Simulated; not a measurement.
# AlRu (Pm-3m): modes against biaxial strain in the (001) plane, part 2 of 2

Aim: how do the optical modes of AlRu (Pm-3m) shift and split under this strain?

DFT PBEsol, scalar-relativistic, plane waves, PAW; PAW set soft_1.

So far. Step 3 (Tight relaxation): The forces vanish by symmetry and the pressure is 0.000 GPa, within the tolerances set. The cell now holds 13.18 Å³/atom.

**4. Modes at rest**

The force constants come from the linear response of the density to a displacement.

The modes at rest are the reference of the series.

Contents of input.yaml:

```yaml
crystal:
  lattice:
    - [2.9760064477, 0.0, 0.0]
    - [0.0, 2.9760064477, 0.0]
    - [0.0, 0.0, 2.9760064477]
  atoms:
    - { symbol: Al, position: [0.0, 0.0, 0.0] }
    - { symbol: Ru, position: [0.5, 0.5, 0.5] }
kpoints:
  mp_grid: { grid: [16, 16, 16] }
hamiltonian:
  xc: pbesol
  pseudopotentials: { kind: paw, paw: { folder: soft_1 }, xc_functional: pbe }
scf:
  occupations: { method: methfessel_paxton, width: 0.2 }
output:
  eigenvalues: true
phonons:
  method: dfpt
```

Launch:

```bash
$ dft run input.yaml --threads 4 --pin off --max-ram 10240MiB --backend cpu --events-out ev --progress --plain --runs-dir out
```

Numbers of over 12 decimals in the logs are rounded to 6 here.

Output:

```text
[...]
Crystal: 2 atoms, lattice volume = 26.357 Å³
Basis set: ecut = 420 eV, 485 PW (Γ), exchange–correlation on 40×40×40 points (8 copies of the dense FFT grid, shifted against one another)
Bands: 14, of which v1, the nominal top of the filled ones, is band 10 counted from 1 (9 counted from 0)
Symmetry: 48 space group operations
k-points: 405 of 4096 (irreducible under 8 space group operations, time reversal used)
[...]
SCF iter   1: F=—  HF=-6343.381179 eV  |F-HF|=—  |Δ(HF+E_count)|=         —  Δρ=1.17e-1  dr2=4.25e0  ethr=3.10e-3  ⟨swp⟩=4.8  Hψ=27159  notcnv=0
[...]
SCF iter   8: F=-6342.349559 eV  HF=-6342.349559 eV  |F-HF|=9.09e-13  |Δ(HF+E_count)|=  1.82e-12  S|Δr|=    0.00e0  Δρ=3.31e-8  dr2=1.29e-13  ethr=1.00e-12  ⟨swp⟩=3.0  Hψ=20659  notcnv=0
SCF 1 converged in 8 iterations: F = -6342.349559 eV  dr2 = 1.29e-13
[...]
DFPT response loops at Γ: preconditioner auto → Kerker (q_TF=auto, 2.583 Å⁻¹) (partly filled bands, converged f_vac=0.000); β = 1.00, the filter's whole step (`scf.mixing.beta` (0.50) is not read by the response loops under this deck's `scf.mixing.preconditioner`; to damp them name `kerker` or `kerker_dos`, under which they read `scf.mixing.beta`, and type it under 1.00, their step now; both keys bind the ground state too); Broyden in place of MSR1
SCF converged after 8 iterations
[...]
Free energy (F): -6342.349559 eV
[...]
Internal energy: -6342.348261 eV  (E = F + TS)
E sigma→0 (E₀):  -6342.349234 eV
Entropy (-TS):   -0.001298 eV (-0.649 meV/atom)
Fermi energy:    16.200794 eV
[...]
--- Band table (eV; the first three rows and the last of 405) ---
  k-point 0: bands = [... 6 lower, 12.5077, 16.3820, 16.3820, 16.3820, 22.3280, 22.3280, 22.3280, 27.2328]
  k-point 1: bands = [... 6 lower, 12.5360, 16.2838, 16.2838, 16.3916, 21.9482, 22.4826, 22.4826, 27.0538]
  k-point 2: bands = [... 6 lower, 12.6131, 16.0249, 16.0249, 16.4192, 21.0919, 22.9112, 22.9112, 26.5748]
  k-point 404: bands = [... 6 lower, 11.4700, 17.8493, 17.8493, 18.8853, 20.3198, 20.3198, 20.3198, 24.9045]
--- Phonons (Γ-DFPT): 2 representative perturbations + reference, on 405 of 4096 k-points (Σ response iterations 6) ---
  k mesh reduced under 8 symmetry operations, with k and −k counted as one. Each operation leaves every solved perturbation unchanged. A smaller set is not used because it would not reduce the number of displacements times k-points to solve
  ASR residual: 1.412e-5 → 0.000e0 eV/Å²; symmetrization residual: 2.358e-6 eV/Å²
  ASR residual per site (eV/Å²): 1.41e-5 9.56e-6
  Γ frequencies (cm⁻¹): 0.00 0.00 0.00 321.47 321.47 321.47
  non-analytic LO–TO correction: not included (Born effective charges unavailable; polar crystals: no LO–TO splitting at Γ)
```

Wall time 9.5 s (4 threads of Arm Neoverse V1, shared host); peak memory 0.66 GiB.

Numbers from this step:

```
sum-rule residual before enforcement                    : 1.41e-5 eV/Å²
point group                                             : m-3m
highest optical mode at the zone centre (no LO-TO term) : 321.5 cm⁻¹
lowest optical zone-centre mode                         : 321.5 cm⁻¹
```

Patterns of degenerate modes are one choice out of their space. The modes at Γ (shares of kinetic energy by element, %):

| mode | frequency (cm⁻¹) | symmetry | Al % | Ru % |
| --- | --- | --- | --- | --- |
| 1 | 0.0 | acoustic | 21 | 79 |
| 2 | 0.0 | acoustic | 21 | 79 |
| 3 | 0.0 | acoustic | 21 | 79 |
| 4 | 321.5 | T1u | 79 | 21 |
| 5 | 321.5 | T1u | 79 | 21 |
| 6 | 321.5 | T1u | 79 | 21 |

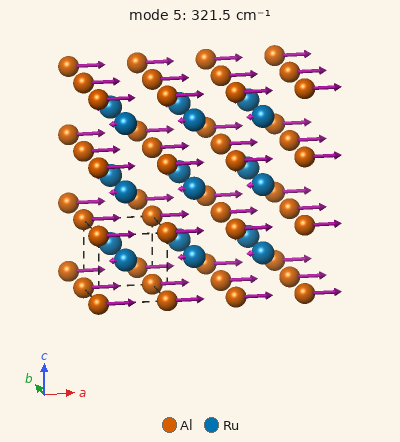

Displacement patterns of mode 5 at Γ; arrows are exaggerated. 3×2×3 cells are drawn. Some periodic images of atoms are drawn too.

Before it was imposed, the acoustic sum rule was missed by 1.4e-5 eV/Å². Small misses are needed for a sound result but don't prove that mesh and cutoff are converged. The lowest optical mode is real, 321 cm⁻¹.

**5. Relaxation of a member: biaxial strain of +4 % in the (001) plane**

The cell takes a biaxial strain of +4 % in the (001) plane. The strained lengths are held, while the rest of the cell and the atoms relax.

input.yaml, the sections that differ from step 4:

```yaml
crystal:
  lattice:
    - [3.0950467057, 0.0, 0.0]
    - [0.0, 3.0950467057, 0.0]
    - [0.0, 0.0, 2.8982797038]
  atoms:
    - { symbol: Al, position: [0.0, 0.0, 0.0] }
    - { symbol: Ru, position: [0.5, 0.5, 0.5] }
output:
  forces: true
  stress: true
  eigenvalues: true
relax:
  adjacent_minimum: "off"
  f_tol: 0.001
  max_steps: 60
  cell: { stress_tol: 0.01, fix: [a, b, gamma] }
# kpoints, hamiltonian, scf: as in step 4
# phonons: removed
```

Output:

```text
[...]
Crystal: 2 atoms, lattice volume = 27.764 Å³
Basis set: ecut = 420 eV, 537 PW (Γ), exchange–correlation on 48×48×40 points (8 copies of the dense FFT grid, shifted against one another)
Bands: 14, of which v1, the nominal top of the filled ones, is band 10 counted from 1 (9 counted from 0)
Symmetry: 16 space group operations
[...]
k-points: 405 of 4096
[...]
k-point 404: bands = [... 6 lower, 10.9625, 16.6486, 17.1276, 17.7894, 19.2423, 19.2423, 19.6737, 22.9601]
--- Relaxed structure (5 steps of the walk, 5 accepted, 2 SCFs on fresh bases) ---
[...]
cell:  # Å, volume = 27.5519 Å³
    - [3.0950467057, 0, 0]
    - [0, 3.0950467057, 0]
    - [0, 0, 2.876190]
  atoms:
    - { symbol: Al, position: [0, 0, 0] }
    - { symbol: Ru, position: [0.500000, 0.500000, 0.500000] }
[key lines of the parts left out:]
SCF converged after 5 iterations
Free energy (F): -6342.265105 eV
Fermi energy:    15.383406 eV
P = ⅓ Tr σ = -8.2595 GPa (-82.595 kbar)
```

It took 15 s on 4 threads; peak memory 0.45 GiB.

Relaxation path:

| step | energy less that of the first step (eV) | largest force component (eV/Å) | pressure (GPa) | volume (Å³) |
| --- | --- | --- | --- | --- |
| 1 | 0.0000 | 0.0000 | -9.74 | 27.76 |
| 2 | -0.0016 | 0.0000 | -7.59 | 27.46 |
| 3 | -0.0019 | 0.0000 | -8.28 | 27.56 |
| 4 | -0.0019 | 0.0000 | -8.26 | 27.55 |
| 5* | -0.0017 | 0.0000 | -8.27 | 27.55 |
| 6 | -0.0017 | 0.0000 | -8.26 | 27.55 |
| 7* | -0.0017 | 0.0000 | -8.26 | 27.55 |

Relaxation steps marked * repeat the geometry before them on a plane-wave basis chosen anew for their cell, so energy and pressure can jump there.

Forces are held to the 16 operations that the run works with; a distortion that breaks them can't arise in this run.

| conventional cell, symmetrised | before | after | change |
| --- | --- | --- | --- |
| a (Å) | 3.095 | 3.095 | +0.0 % |
| b (Å) | 3.095 | 3.095 | +0.0 % |
| c (Å) | 2.898 | 2.876 | -0.8 % |
| volume (Å³/atom) | 13.88 | 13.78 | -0.8 % |

The relaxed structure:

```cif
data_structure
_symmetry_space_group_name_H-M 'P 1'
_symmetry_Int_Tables_number 1
_cell_length_a 3.0950
_cell_length_b 3.0950
_cell_length_c 2.8762
_cell_angle_alpha 90.000
_cell_angle_beta 90.000
_cell_angle_gamma 90.000
_cell_volume 27.55
loop_
_atom_site_label
_atom_site_type_symbol
_atom_site_fract_x
_atom_site_fract_y
_atom_site_fract_z
_atom_site_occupancy
Al1 Al 0.00000 0.00000 0.00000 1
Ru2 Ru 0.50000 0.50000 0.50000 1
```

Numbers from this step:

| Item | Value |
| --- | --- |
| pressure | -8.260 GPa |
| volume per atom | 13.78 Å³ |

The forces vanish by symmetry.

**6. Modes of this member: biaxial strain of +4 % in the (001) plane**

The zone-centre modes follow for biaxial strain of +4 % in the (001) plane.

input.yaml, the sections that differ from step 5:

```yaml
crystal:
  lattice:
    - [3.0950467057, 0.0, 0.0]
    - [0.0, 3.0950467057, 0.0]
    - [0.0, 0.0, 2.8761898597]
  atoms:
    - { symbol: Al, position: [0.0, 0.0, 0.0] }
    - { symbol: Ru, position: [0.5, 0.5, 0.5] }
output:
  eigenvalues: true
phonons:
  method: dfpt
# kpoints, hamiltonian, scf: as in step 5
# relax: removed
```

Output:

```text
zone centre: on kpoints.mp_grid the ground state, and the responses unless they are solved on pairs of k-points, stand on 729 of the mesh's 4096 k-points, reduced under 8 symmetry operations, with k and −k counted as one. Each operation leaves every solved displacement unchanged or reverses it
[...]
Crystal: 2 atoms, lattice volume = 27.552 Å³
Basis set: ecut = 420 eV, 537 PW (Γ), exchange–correlation on 48×48×40 points (8 copies of the dense FFT grid, shifted against one another)
Bands: 14, of which v1, the nominal top of the filled ones, is band 10 counted from 1 (9 counted from 0)
Symmetry: 16 space group operations
k-points: 729 of 4096 (irreducible under 8 space group operations)
[...]
SCF iter   1: F=—  HF=-6343.291267 eV  |F-HF|=—  |Δ(HF+E_count)|=         —  Δρ=1.15e-1  dr2=4.39e0  ethr=3.10e-3  ⟨swp⟩=4.8  Hψ=48065  notcnv=0
[...]
SCF iter   9: F=-6342.265105 eV  HF=-6342.265105 eV  |F-HF|=0.00e0  |Δ(HF+E_count)|=  3.46e-11  S|Δr|=    0.00e0  Δρ=5.96e-8  dr2=4.31e-13  ethr=1.00e-12  ⟨swp⟩=5.4  Hψ=39486  notcnv=0
the search or the solves at the SCF's close seem to have found levels that the self-consistency loop had missed (the run counts 1). By its estimate they hold under 1e-12 electrons; where the run keeps them, the occupations were computed again with them
SCF 1 converged in 9 iterations: F = -6342.265105 eV  dr2 = 4.31e-13
[...]
SCF converged after 9 iterations
[...]
Free energy (F): -6342.265105 eV
[...]
Internal energy: -6342.264326 eV  (E = F + TS)
E sigma→0 (E₀):  -6342.264910 eV
Entropy (-TS):   -0.000778 eV (-0.389 meV/atom)
Fermi energy:    15.383405 eV
[...]
--- Band table (eV; the first three rows and the last of 729) ---
  k-point 0: bands = [... 6 lower, 11.8798, 15.2253, 15.7067, 15.7067, 20.5382, 20.5382, 22.8088, 25.7484]
  k-point 1: bands = [... 6 lower, 11.9267, 15.2383, 15.5768, 15.5768, 20.7138, 20.7138, 22.2610, 26.0663]
  k-point 2: bands = [... 6 lower, 12.0566, 15.2446, 15.2446, 15.2755, 21.1572, 21.1846, 21.1846, 25.6589]
  k-point 728: bands = [... 6 lower, 10.9625, 16.6486, 17.1276, 17.7894, 19.2423, 19.2423, 19.6737, 22.9601]
[...]
ASR residual: 2.609e-5 → 0.000e0 eV/Å²; symmetrization residual: 1.826e-6 eV/Å²
  ASR residual per site (eV/Å²): 1.27e-5 2.61e-5
  Γ frequencies (cm⁻¹): 0.00 0.00 0.00 283.10 295.26 295.26
[...]
```

It took 28 s on 4 threads; peak memory 0.99 GiB; 1.7 min of CPU time.

This step gave:

* sum-rule residual before enforcement: 2.61e-5 eV/Å²
* point group: 4/mmm
* highest optical mode at the zone centre (no LO-TO term): 295.3 cm⁻¹
* lowest optical zone-centre mode: 283.1 cm⁻¹

Patterns of degenerate modes are one choice out of their space. Modes at Γ, with each element's share of the kinetic energy:

| mode | frequency (cm⁻¹) | symmetry | Al % | Ru % |
| --- | --- | --- | --- | --- |
| 1 | 0.0 | acoustic | 21 | 79 |
| 2 | 0.0 | acoustic | 21 | 79 |
| 3 | 0.0 | acoustic | 21 | 79 |
| 4 | 283.1 | A2u | 79 | 21 |
| 5 | 295.3 | Eu | 79 | 21 |
| 6 | 295.3 | Eu | 79 | 21 |

The lowest optical mode is real, 283 cm⁻¹, and the highest lies at 295.3 cm⁻¹.

Between step 4 and this run (strain 4 %) the value for the highest optical mode at the zone centre (no LO-TO term) moves from 321 cm⁻¹ to 295 cm⁻¹ (-8 %).

**7. Relaxation of a member: biaxial strain of -4 % in the (001) plane**

The cell takes a biaxial strain of -4 % in the (001) plane. The strained lengths are held, while the rest of the cell and the atoms relax.

input.yaml, the sections that differ from step 6:

```yaml
crystal:
  lattice:
    - [2.8569661898, 0.0, 0.0]
    - [0.0, 2.8569661898, 0.0]
    - [0.0, 0.0, 3.0702767877]
  atoms:
    - { symbol: Al, position: [0.0, 0.0, 0.0] }
    - { symbol: Ru, position: [0.5, 0.5, 0.5] }
output:
  forces: true
  stress: true
  eigenvalues: true
relax:
  adjacent_minimum: "off"
  f_tol: 0.001
  max_steps: 60
  cell: { stress_tol: 0.01, fix: [a, b, gamma] }
# kpoints, hamiltonian, scf: as in step 6
# phonons: removed
```

Output:

```text
[...]
Crystal: 2 atoms, lattice volume = 25.060 Å³
Basis set: ecut = 420 eV, 479 PW (Γ), exchange–correlation on 40×40×48 points (8 copies of the dense FFT grid, shifted against one another)
Bands: 14, of which v1, the nominal top of the filled ones, is band 10 counted from 1 (9 counted from 0)
Symmetry: 16 space group operations
[...]
k-points: 405 of 4096
[...]
k-point 404: bands = [... 6 lower, 12.0980, 18.4007, 19.1097, 19.9393, 20.8449, 21.4196, 21.4196, 25.5834]
--- Relaxed structure (3 steps of the walk, 3 accepted, 2 SCFs on fresh bases) ---
[...]
cell:  # Å, volume = 25.3495 Å³
    - [2.8569661898, 0, 0]
    - [0, 2.8569661898, 0]
    - [0, 0, 3.105700]
  atoms:
    - { symbol: Al, position: [0, 0, 0] }
    - { symbol: Ru, position: [0.5, 0.5, 0.500000] }
[key lines of the parts left out:]
SCF converged after 4 iterations
Free energy (F): -6342.252932 eV
Fermi energy:    17.019523 eV
P = ⅓ Tr σ = 10.0981 GPa (100.981 kbar)
```

Wall time 11 s (4 threads); peak memory 0.44 GiB.

Step by step:

| step | energy less that of the first step (eV) | largest force component (eV/Å) | pressure (GPa) | volume (Å³) |
| --- | --- | --- | --- | --- |
| 1 | 0.0000 | 0.0000 | 12.97 | 25.06 |
| 2 | -0.0032 | 0.0000 | 10.10 | 25.35 |
| 3* | -0.0035 | 0.0000 | 10.11 | 25.35 |
| 4 | -0.0035 | 0.0000 | 10.10 | 25.35 |
| 5* | -0.0035 | 0.0000 | 10.10 | 25.35 |

Relaxation steps marked * repeat the geometry before them on a plane-wave basis chosen anew for their cell, so energy and pressure can jump there.

Forces are held to the 16 operations that the run works with; a distortion that breaks them can't arise in this run.

| conventional cell, symmetrised | before | after | change |
| --- | --- | --- | --- |
| a (Å) | 2.857 | 2.857 | -0.0 % |
| b (Å) | 2.857 | 2.857 | -0.0 % |
| c (Å) | 3.070 | 3.106 | +1.2 % |
| volume (Å³/atom) | 12.53 | 12.67 | +1.2 % |

Final coordinates:

```
Al Ru
1.0
     2.85697    0.00000    0.00000
     0.00000    2.85697    0.00000
     0.00000    0.00000    3.10570
Al Ru
1 1
Direct
  0.00000 0.00000 0.00000
  0.50000 0.50000 0.50000
```

Numbers from this step:

```
pressure        : 10.10 GPa
volume per atom : 12.67 Å³
```

The forces vanish by symmetry.

**8. Zone-centre modes of the member: biaxial strain of -4 % in the (001) plane**

The zone-centre modes follow for biaxial strain of -4 % in the (001) plane.

input.yaml, the sections that differ from step 7:

```yaml
crystal:
  lattice:
    - [2.8569661898, 0.0, 0.0]
    - [0.0, 2.8569661898, 0.0]
    - [0.0, 0.0, 3.1056999294]
  atoms:
    - { symbol: Al, position: [0.0, 0.0, 0.0] }
    - { symbol: Ru, position: [0.5, 0.5, 0.5] }
output:
  eigenvalues: true
phonons:
  method: dfpt
# kpoints, hamiltonian, scf: as in step 7
# relax: removed
```

Output:

```text
[...]
Crystal: 2 atoms, lattice volume = 25.350 Å³
Basis set: ecut = 420 eV, 487 PW (Γ), exchange–correlation on 40×40×48 points (8 copies of the dense FFT grid, shifted against one another)
Bands: 14, of which v1, the nominal top of the filled ones, is band 10 counted from 1 (9 counted from 0)
Symmetry: 16 space group operations
k-points: 729 of 4096 (irreducible under 8 space group operations)
[...]
k-point 2: bands = [... 6 lower, 13.1659, 16.7892, 16.7892, 17.5976, 20.7390, 24.7112, 24.7112, 27.3187]
  k-point 728: bands = [... 6 lower, 12.0980, 18.4007, 19.1097, 19.9393, 20.8449, 21.4196, 21.4196, 25.5834]
[...]
ASR residual: 1.398e-5 → 0.000e0 eV/Å²; symmetrization residual: 2.538e-6 eV/Å²
  ASR residual per site (eV/Å²): 1.40e-5 7.06e-6
  Γ frequencies (cm⁻¹): 0.00 0.00 0.00 334.70 334.70 357.34
[...]
[key lines of the parts left out:]
SCF converged after 9 iterations
Free energy (F): -6342.252932 eV
Fermi energy:    17.019523 eV
```

Wall time 25 s (4 threads); peak memory 0.93 GiB; 93 s of CPU time.

This step gave:

```
sum-rule residual before enforcement                    : 1.40e-5 eV/Å²
highest optical mode at the zone centre (no LO-TO term) : 357.3 cm⁻¹
lowest optical zone-centre mode                         : 334.7 cm⁻¹
```

Patterns of degenerate modes are one choice out of their space. Modes at Γ, with each element's share of the kinetic energy:

| mode | frequency (cm⁻¹) | symmetry | Al % | Ru % |
| --- | --- | --- | --- | --- |
| 1 | 0.0 | acoustic | 21 | 79 |
| 2 | 0.0 | acoustic | 21 | 79 |
| 3 | 0.0 | acoustic | 21 | 79 |
| 4 | 334.7 | Eu | 79 | 21 |
| 5 | 334.7 | Eu | 79 | 21 |
| 6 | 357.3 | A2u | 79 | 21 |

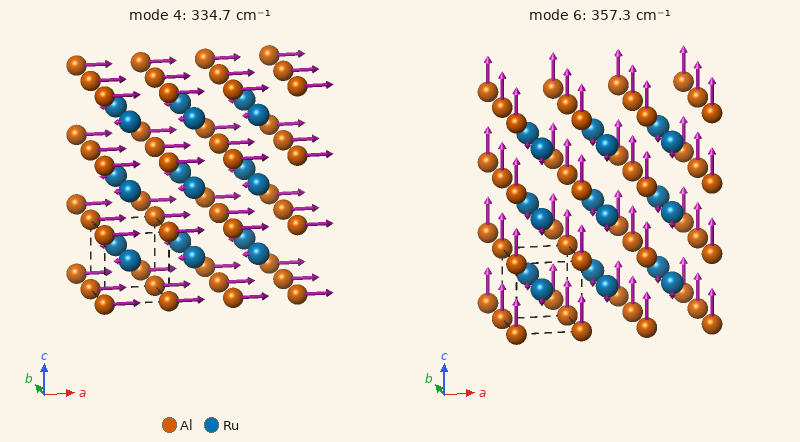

Displacement patterns of modes 4 and 6 at Γ; arrows are exaggerated. 3×2×3 cells are drawn. Some periodic images of atoms are drawn too.

The lowest optical mode is real, 335 cm⁻¹, and the highest lies at 357.3 cm⁻¹.

Between step 4 and this run (strain -4 %) the value for the highest optical mode at the zone centre (no LO-TO term) moves from 321 cm⁻¹ to 357 cm⁻¹ (+11 %).

**9. All members side by side**

The members are set side by side, also those not shown above.

Stress is positive in compression; energies are extrapolated to zero smearing, and E0 is that at rest; the edges not held and the atoms are relaxed in each cell; all runs use 16×16×16 k points and Methfessel-Paxton smearing of 0.2 eV. State of the crystal along the series:

| strain (%) | in-plane stress (GPa) | free strain along [001] (%) | E - E0 (meV/atom) |
| --- | --- | --- | --- |
| -4 | 15.15 | 4.358 | 48.23 |
| -3 | 11.08 | 3.168 | 26.73 |
| -2 | 7.231 | 2.038 | 11.71 |
| -1 | 3.531 | 0.9864 | 2.883 |
| 0 | -1.99e-4 | 0 | 0 |
| 1 | -3.34 | -0.9294 | 2.789 |
| 2 | -6.498 | -1.803 | 10.91 |
| 3 | -9.509 | -2.612 | 24.1 |
| 4 | -12.39 | -3.354 | 42.16 |

Optical modes are counted from below at rest and tracked from member to member by their patterns, and modes that stay within 0.3 cm⁻¹ of each other stand once; labels, where given, are those at rest; the edges not held and the atoms are relaxed in each cell; all runs use 16×16×16 k points and Methfessel-Paxton smearing of 0.2 eV. Optical modes along the series:

| strain (%) | optical mode 1 T1u, singlet (cm⁻¹) | optical mode 2 T1u, doublet (cm⁻¹) |
| --- | --- | --- |
| -4 | 357.3 | 334.7 |
| -3 | 348.9 | 332.7 |
| -2 | 340.1 | 329.9 |
| -1 | 330.9 | 326.1 |
| 0 | 321.5 | 321.5 |
| 1 | 311.9 | 316 |
| 2 | 302.2 | 309.8 |
| 3 | 292.6 | 302.9 |
| 4 | 283.1 | 295.3 |

Value and slope at zero strain of a cubic (a lower polynomial where under five rows exist) through the rows within 2 % of rest. Slopes at rest:

| mode | frequency (cm⁻¹) | shift per percent of strain (cm⁻¹) | shift per GPa of compressive stress (cm⁻¹) |
| --- | --- | --- | --- |
| optical mode 1 T1u, singlet | 321.5 | -9.52 | 2.77 |
| optical mode 2 T1u, doublet | 321.5 | -5.08 | 1.48 |

**10. Outcome**

| Quantity | Value |
| --- | --- |
| members | 9 |
| highest optical mode at the zone centre (no LO-TO term), at rest | 321.5 cm⁻¹ |
| biaxial modulus in the (001) plane | 344 GPa |
| optical mode 1 T1u, singlet, shift per percent | -9.52 cm⁻¹ |
| optical mode 2 T1u, doublet, shift per percent | -5.08 cm⁻¹ |

What this shows: The stress changes by 3.44 GPa for each percent, a biaxial modulus of 344 GPa in the (001) plane. For each percent the free edge responds with -0.96 %. The strain lowers the symmetry: the level at 321.5 cm⁻¹ splits, into 357.3 and 334.7 cm⁻¹ at -4 %. The fastest shift in the table of slopes is -9.5 cm⁻¹ for each percent (optical mode 1 T1u, singlet), or 2.8 cm⁻¹ for each GPa of compressive stress. For small strain, the measured shift of a line that Raman or infrared light can see, divided by its slope, estimates the stress, if the state of stress is of this kind. These are harmonic frequencies at zero temperature: anharmonic shifts, linewidths and thermal expansion are left out. With no gap, or one that is small against the smearing, the frequencies hang on the k mesh and the smearing, most of all near Kohn anomalies. The runs are without spin polarisation, although the cell has an odd electron count. The PAW files were made for PBE; the program adapts parts of them to the functional of the run, but their partial waves stay those of PBE, an approximation that was not tested in this session. Only the zone centre was solved, so an instability at another wavevector cannot show here.

[Logs are printed without paths, hosts, clocks, repeated set-up lines and the standing remarks that a program may print on its own settings, such as how far it seeks lower states.]

[Hosts, paths, dates, database ids (printed as entryN), source tags and the programs' standing remarks are cut or masked in the printed files.]
